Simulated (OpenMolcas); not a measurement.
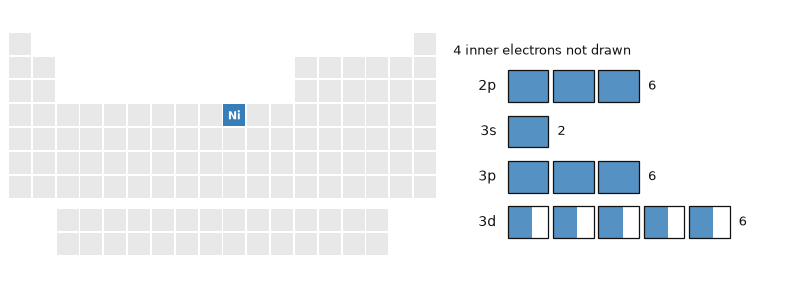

Fig. 1: Left, the place of nickel in the periodic table; right, the outer shells of the leading configuration of the lowest level: a box for each of the 2l + 1 orbitals, shaded by the share of the shell that is filled, with the electron count at the right.

# Multiconfigurational calculation for Ni⁴⁺ (part 1 of 2)

Ni⁴⁺, among 5 point charges of −2.5 e at 2.12 Å, square pyramid (C4v), axial distortion 1.09, whose field is part of the energies. Computed at this level: state-averaged CASSCF, active space 6 electrons in the shell 3d, basis ANO-RCC-VDZP, DKH2 scalar Hamiltonian, spin-orbit coupling by RASSI with atomic mean-field integrals (OpenMolcas).

**The program's output (extracts)**
```
--- SEWARD ---
Basis set label: NI.ANO-RCC...5S4P2D1F.

      Electronic valence basis set:
      ------------------
      Associated Effective Charge  28.000000 au
      Associated Actual Charge     28.000000 au
      Nuclear Model: Point charge

      Shell  nPrim  nBasis  Cartesian Spherical Contaminant
         s      21       5        X
         p      15       4        X
         d      10       2                 X
         f       6       1                 X
                  Relativistic Douglas-Kroll-Hess integrals:
                    - DKH order of Hamiltonian: 2
                    - DKH order of Properties : 0
                  Atomic mean-field integrals
--- RASSCF ---
Wave function specifications:
      -----------------------------

      Number of closed shell electrons          18
      Number of electrons in active shells       6
      Max number of holes in RAS1 space          0
      Max nr of electrons in RAS3 space          0
      Number of inactive orbitals                9
      Number of active orbitals                  5
      Number of secondary orbitals              20
      Spin quantum number                      2.0
      State symmetry                             1
Orbital specifications:
      -----------------------

      Symmetry species                           1
                                                 a
      Frozen orbitals                            0
      Inactive orbitals                          9
      Active orbitals                            5
      RAS1 orbitals                              0
      RAS2 orbitals                              5
      RAS3 orbitals                              0
      Secondary orbitals                        20
      Deleted orbitals                           0
      Number of basis functions                 34
      Number of CSFs                             5
      Number of root(s) required                 5
      Iter CI   SX   CI       RASSCF       Energy    max ROT     max BLB   max BLB  Level Ln srch  Step   QN
          iter iter root      energy       change     param      element    value   shift minimum  type update
 Nr of preliminary CI iterations:   1
      Total energies have been shifted. Add                -1000.00 au
        1   1    7    0  -526.38209980    0.00E+00  -2.13E-01*  14  27 1  9.07E-01*  0.00   0.00    SX    NO
        2   1    7    0  -527.23797372   -8.56E-01* -4.02E-02    9  22 1  4.11E-01*  0.00   0.00    SX    NO
        3   1    7    0  -527.27453032   -3.66E-02*  3.34E-02    8  21 1 -1.01E-01*  0.00   0.00    SX    NO
        4   1    7    0  -527.28210526   -7.57E-03* -1.84E-02    9  22 1  7.67E-02*  0.00   0.00    SX    NO
        5   1    7    0  -527.28446746   -2.36E-03* -6.85E-03    7  20 1 -4.32E-02*  0.00   0.62    QN   YES
        6   1    6    0  -527.28585161   -1.38E-03* -3.46E-04    7  20 1 -1.34E-03*  0.00   1.04    QN   YES
        7   1    4    0  -527.28585401   -2.39E-06*  7.85E-06    9  22 1  6.41E-05   0.00   1.00    QN   YES
        8   1    3    0  -527.28585401   -2.08E-09  -2.81E-06    9  22 1  8.22E-06   0.00   1.09    QN   YES
      Convergence after  8 iterations
        9   1    3    0  -527.28585401   -5.66E-11  -2.81E-06   12  31 1 -1.41E-06   0.00   1.09    QN   YES
      Natural orbitals and occupation numbers for root  1
      sym 1:   2.000000   1.000000   1.000000   1.000000   1.000000
      Natural orbitals and occupation numbers for root  2
      sym 1:   1.000000   1.000000   1.000000   2.000000   1.000000
      Natural orbitals and occupation numbers for root  3
      sym 1:   1.000000   2.000000   1.000000   1.000000   1.000000
::    RASSCF root number  1 Total energy:  -1527.29750676
::    RASSCF root number  2 Total energy:  -1527.29475483
::    RASSCF root number  3 Total energy:  -1527.29475483
::    RASSCF root number  4 Total energy:  -1527.27594763
::    RASSCF root number  5 Total energy:  -1527.26630600
--- RASSCF ---
Wave function specifications:
      -----------------------------

      Number of closed shell electrons          18
      Number of electrons in active shells       6
      Max number of holes in RAS1 space          0
      Max nr of electrons in RAS3 space          0
      Number of inactive orbitals                9
      Number of active orbitals                  5
      Number of secondary orbitals              20
      Spin quantum number                      1.0
      State symmetry                             1
Orbital specifications:
      -----------------------

      Symmetry species                           1
                                                 a
      Frozen orbitals                            0
      Inactive orbitals                          9
      Active orbitals                            5
      RAS1 orbitals                              0
      RAS2 orbitals                              5
      RAS3 orbitals                              0
      Secondary orbitals                        20
      Deleted orbitals                           0
      Number of basis functions                 34
      Number of CSFs                            45
      Number of root(s) required                45
      Iter CI   SX   CI       RASSCF       Energy    max ROT     max BLB   max BLB  Level Ln srch  Step   QN
          iter iter root      energy       change     param      element    value   shift minimum  type update
 Nr of preliminary CI iterations:   1
      Total energies have been shifted. Add                -1000.00 au
        1   1    7    0  -527.08256220    0.00E+00  -8.54E-03   14  27 1 -2.42E-02*  0.00   0.00    SX    NO
        2   1    6    0  -527.08320465   -6.42E-04* -3.40E-03    9  20 1 -1.92E-02*  0.00   0.00    SX    NO
        3   1    6    0  -527.08332607   -1.21E-04*  2.27E-03    9  20 1  9.28E-03*  0.00   0.00    SX    NO
        4   1    6    0  -527.08336832   -4.23E-05*  1.35E-03    9  20 1 -5.92E-03*  0.00   0.00    SX    NO
        5   1    6    0  -527.08338391   -1.56E-05*  5.09E-04    9  20 1  3.55E-03*  0.00   0.62    QN   YES
        6   1    4    0  -527.08339293   -9.02E-06* -1.16E-06    9  20 1  5.29E-06   0.00   1.00    QN   YES
        7   1    2    0  -527.08339293   -3.59E-11  -7.09E-08   14  33 1  4.53E-07   0.00   0.97    QN   YES
      Convergence after  7 iterations
        8   1    2    0  -527.08339293   -4.77E-12  -7.09E-08   14  33 1 -9.36E-08   0.00   0.97    QN   YES
      Natural orbitals and occupation numbers for root  1
      sym 1:   0.981082   1.325546   1.649070   1.406327   0.637975
      Natural orbitals and occupation numbers for root  2
      sym 1:   0.981082   1.649070   1.406327   1.325546   0.637975
      Natural orbitals and occupation numbers for root  3
      sym 1:   1.812129   1.008847   1.632855   1.008847   0.537323
::    RASSCF root number  1 Total energy:  -1527.16269075
::    RASSCF root number  2 Total energy:  -1527.16269075
::    RASSCF root number  3 Total energy:  -1527.16039440
::    RASSCF root number  4 Total energy:  -1527.15839210
::    RASSCF root number  5 Total energy:  -1527.15839210
::    RASSCF root number  6 Total energy:  -1527.15825886
::    RASSCF root number  7 Total energy:  -1527.15794939
::    RASSCF root number  8 Total energy:  -1527.15465251
::    RASSCF root number  9 Total energy:  -1527.15436328
::    RASSCF root number 10 Total energy:  -1527.15436328
::    RASSCF root number 11 Total energy:  -1527.15414985
::    RASSCF root number 12 Total energy:  -1527.14368561
::    RASSCF root number 13 Total energy:  -1527.14368561
::    RASSCF root number 14 Total energy:  -1527.14031634
::    RASSCF root number 15 Total energy:  -1527.13997676
::    RASSCF root number 16 Total energy:  -1527.13667939
::    RASSCF root number 17 Total energy:  -1527.13428335
::    RASSCF root number 18 Total energy:  -1527.13428335
::    RASSCF root number 19 Total energy:  -1527.13172592
::    RASSCF root number 20 Total energy:  -1527.13172592
::    RASSCF root number 21 Total energy:  -1527.13105524
::    RASSCF root number 22 Total energy:  -1527.12231823
::    RASSCF root number 23 Total energy:  -1527.12006174
::    RASSCF root number 24 Total energy:  -1527.12006174
::    RASSCF root number 25 Total energy:  -1527.11982407
::    RASSCF root number 26 Total energy:  -1527.11409725
::    RASSCF root number 27 Total energy:  -1527.11409725
::    RASSCF root number 28 Total energy:  -1527.11388349
::    RASSCF root number 29 Total energy:  -1527.11232858
::    RASSCF root number 30 Total energy:  -1527.11174392
--- RASSCF ---
Wave function specifications:
      -----------------------------

      Number of closed shell electrons          18
      Number of electrons in active shells       6
      Max number of holes in RAS1 space          0
      Max nr of electrons in RAS3 space          0
      Number of inactive orbitals                9
      Number of active orbitals                  5
      Number of secondary orbitals              20
      Spin quantum number                      0.0
      State symmetry                             1
Orbital specifications:
      -----------------------

      Symmetry species                           1
                                                 a
      Frozen orbitals                            0
      Inactive orbitals                          9
      Active orbitals                            5
      RAS1 orbitals                              0
      RAS2 orbitals                              5
      RAS3 orbitals                              0
      Secondary orbitals                        20
      Deleted orbitals                           0
      Number of basis functions                 34
      Number of CSFs                            50
      Number of root(s) required                50
      Iter CI   SX   CI       RASSCF       Energy    max ROT     max BLB   max BLB  Level Ln srch  Step   QN
          iter iter root      energy       change     param      element    value   shift minimum  type update
 Nr of preliminary CI iterations:   1
      Total energies have been shifted. Add                -1000.00 au
        1   1    6    0  -526.98257777    0.00E+00  -4.12E-03   11  24 1 -1.07E-02*  0.00   0.00    SX    NO
        2   1    6    0  -526.98273820   -1.60E-04* -1.73E-03    8  21 1 -9.63E-03*  0.00   0.00    SX    NO
        3   1    6    0  -526.98276854   -3.03E-05* -1.15E-03    8  21 1  4.66E-03*  0.00   0.00    SX    NO
        4   1    6    0  -526.98277920   -1.07E-05* -6.86E-04    7  22 1 -2.98E-03*  0.00   0.00    SX    NO
        5   1    6    0  -526.98278314   -3.94E-06* -2.60E-04    7  22 1  1.79E-03*  0.00   0.62    QN   YES
        6   1    3    0  -526.98278544   -2.30E-06*  3.73E-07   11  24 1 -1.37E-06   0.00   1.00    QN   YES
        7   1    2    0  -526.98278544   -6.37E-12   5.14E-08   11  30 1  2.51E-07   0.00   0.98    QN   YES
      Convergence after  7 iterations
        8   1    2    0  -526.98278544    2.96E-12   5.14E-08   11  30 1 -3.77E-08   0.00   0.98    QN   YES
      Natural orbitals and occupation numbers for root  1
      sym 1:   1.987697   1.001665   1.234077   1.001665   0.774895
      Natural orbitals and occupation numbers for root  2
      sym 1:   1.991172   1.000155   1.183462   1.000155   0.825056
      Natural orbitals and occupation numbers for root  3
      sym 1:   0.611496   1.656612   1.336718   1.005159   1.390015
::    RASSCF root number  1 Total energy:  -1527.10032935
::    RASSCF root number  2 Total energy:  -1527.10019190
::    RASSCF root number  3 Total energy:  -1527.09800466
::    RASSCF root number  4 Total energy:  -1527.09800466
::    RASSCF root number  5 Total energy:  -1527.09644777
::    RASSCF root number  6 Total energy:  -1527.09298339
::    RASSCF root number  7 Total energy:  -1527.09038214
::    RASSCF root number  8 Total energy:  -1527.09038214
::    RASSCF root number  9 Total energy:  -1527.08734007
::    RASSCF root number 10 Total energy:  -1527.08712790
::    RASSCF root number 11 Total energy:  -1527.08651666
::    RASSCF root number 12 Total energy:  -1527.08628959
::    RASSCF root number 13 Total energy:  -1527.08628959
::    RASSCF root number 14 Total energy:  -1527.07535277
::    RASSCF root number 15 Total energy:  -1527.07511967
::    RASSCF root number 16 Total energy:  -1527.07511967
::    RASSCF root number 17 Total energy:  -1527.07389036
::    RASSCF root number 18 Total energy:  -1527.07372960
::    RASSCF root number 19 Total energy:  -1527.07201994
::    RASSCF root number 20 Total energy:  -1527.07194387
::    RASSCF root number 21 Total energy:  -1527.07194387
::    RASSCF root number 22 Total energy:  -1527.07158208
::    RASSCF root number 23 Total energy:  -1527.04750843
::    RASSCF root number 24 Total energy:  -1527.04142569
::    RASSCF root number 25 Total energy:  -1527.03235521
::    RASSCF root number 26 Total energy:  -1527.02375015
::    RASSCF root number 27 Total energy:  -1527.02375015
::    RASSCF root number 28 Total energy:  -1527.00929541
::    RASSCF root number 29 Total energy:  -1527.00318528
::    RASSCF root number 30 Total energy:  -1527.00318528
--- RASSI ---
SPIN-FREE ENERGIES:
  (Shifted by EMIN (a.u.) =      -1527.2975067584)

 SF State       Relative EMIN(au)   Rel lowest level(eV)    D:o, cm**(-1)      L_eff

     1             0.0000000000        0.0000000000              0.0000         2.0
     2             0.0027519307        0.0748838488            603.9790         2.0
     3             0.0027519307        0.0748838488            603.9790         2.0
     4             0.0215591307        0.5866538323           4731.6823         2.0
     5             0.0312007579        0.8490158735           6847.7748         2.0
     6             0.1348160056        3.6685303997          29588.6931         4.9
     7             0.1348160056        3.6685303997          29588.6931         4.9
     8             0.1371123588        3.7310173537          30092.6844         4.8
     9             0.1391146574        3.7855026751          30532.1382         4.9
    10             0.1391146574        3.7855026751          30532.1382         4.9
    11             0.1392478950        3.7891282554          30561.3804         4.9
    12             0.1395573702        3.7975495048          30629.3024         4.9
    13             0.1428542436        3.8872619998          31352.8825         4.7
    14             0.1431434793        3.8951325027          31416.3623         4.8
    15             0.1431434793        3.8951325027          31416.3623         4.8
    16             0.1433569112        3.9009402820          31463.2052         4.8
    17             0.1538211496        4.1856867140          33759.8401         2.5
    18             0.1538211496        4.1856867140          33759.8401         2.5
    19             0.1571904225        4.2773693010          34499.3100         2.1
    20             0.1575299956        4.2866095557          34573.8377         3.2
    21             0.1608273636        4.3763355096          35297.5263         3.0
    22             0.1632234094        4.4415352375          35823.3976         3.0
    23             0.1632234094        4.4415352375          35823.3976         3.0
    24             0.1657808379        4.5111264110          36384.6883         2.7
    25             0.1657808379        4.5111264110          36384.6883         2.7
    26             0.1664515197        4.5293765947          36531.8859         3.0
    27             0.1751885300        4.7671227561          38449.4380         3.9
    28             0.1774450155        4.8285248552          38944.6794         3.9
    29             0.1774450155        4.8285248552          38944.6794         3.9
    30             0.1776826896        4.8349922958          38996.8428         3.9
    31             0.1834095108        4.9908270402          40253.7348         4.0
    32             0.1834095108        4.9908270402          40253.7348         4.0
    33             0.1836232733        4.9966438136          40300.6502         4.0
    34             0.1851781758        5.0389548665          40641.9119         4.1
    35             0.1857628368        5.0548643015          40770.2301         4.0
    51             0.1971774065        5.3654705667          43275.4386         5.9
    52             0.1973148604        5.3692108772          43305.6062         6.0
    53             0.1995020961        5.4287285940          43785.6490         5.8
    54             0.1995020961        5.4287285940          43785.6490         5.8
    55             0.2010589870        5.4710937542          44127.3471         5.5
Eigenvalues of complex Hamiltonian:
   -----------------------------------
  (Shifted by EMIN (a.u.) =      -1527.2975067584)

 SO State       Relative EMIN(au)   Rel lowest level(eV)    D:o, cm**(-1)     J-value

     1            -0.0031432127        0.0000000000              0.0000         3.9
     2            -0.0029070331        0.0064267754             51.8354         3.8
     3            -0.0029070331        0.0064267754             51.8354         3.8
     4            -0.0021172159        0.0279187960            225.1803         3.2
     5            -0.0020915059        0.0286184000            230.8230         3.2
     6             0.0002829281        0.0932300426            751.9510         2.3
     7             0.0002829281        0.0932300426            751.9510         2.3
     8             0.0029440377        0.1656425222           1335.9970         1.9
     9             0.0030071385        0.1673595819           1349.8461         1.8
    10             0.0032777555        0.1747234473           1409.2396         2.6
    11             0.0032777555        0.1747234473           1409.2396         2.6
    12             0.0033389247        0.1763879453           1422.6647         2.8
    13             0.0058212800        0.2439362734           1967.4787         1.2
    14             0.0058212800        0.2439362734           1967.4787         1.2
    15             0.0058880181        0.2457523110           1982.1261         1.4
    16             0.0197194765        0.6221254672           5017.7803         1.5
    17             0.0197206162        0.6221564790           5018.0304         1.5
    18             0.0210730911        0.6589591971           5314.8644         2.0
    19             0.0210730911        0.6589591971           5314.8644         2.0
    20             0.0215676511        0.6724168610           5423.4077         2.2
    21             0.0311056400        0.9319587595           7516.7543         2.2
    22             0.0314459510        0.9412190929           7591.4439         2.1
    23             0.0314459510        0.9412190929           7591.4439         2.1
    24             0.0323204211        0.9650146371           7783.3680         1.5
    25             0.0323205270        0.9650175189           7783.3912         1.5
    26             0.1323324679        3.6864810736          29733.4751         2.4
    27             0.1325264602        3.6917598728          29776.0515         2.1
    28             0.1329675287        3.7037619563          29872.8548         3.4
    29             0.1329675287        3.7037619563          29872.8548         3.4
    30             0.1331844562        3.7096648555          29920.4649         3.8
    31             0.1353200447        3.7677771795          30389.1724         3.0
    32             0.1358816491        3.7830592126          30512.4303         4.8
    33             0.1359088197        3.7837985634          30518.3936         4.3
    34             0.1359088197        3.7837985634          30518.3936         4.3
    35             0.1370168823        3.8139504812          30761.5852         4.1
    36             0.1375120678        3.8274251659          30870.2658         4.3
    37             0.1376407158        3.8309258553          30898.5008         3.7
    38             0.1376407158        3.8309258553          30898.5008         3.7
    39             0.1379681953        3.8398370272          30970.3743         2.8
    40             0.1387897996        3.8621940196          31150.6956         3.7
```

(Continued in part 2.) Outcome of the run: converged.

The OpenMolcas run behind this took 26 s of wall time on one thread of Arm Neoverse V1. The command was `OMP_NUM_THREADS=1 MOLCAS_MEM=1689 MOLCAS_PROJECT=a pymolcas a.inp > a.log`. The host was shared with other jobs.
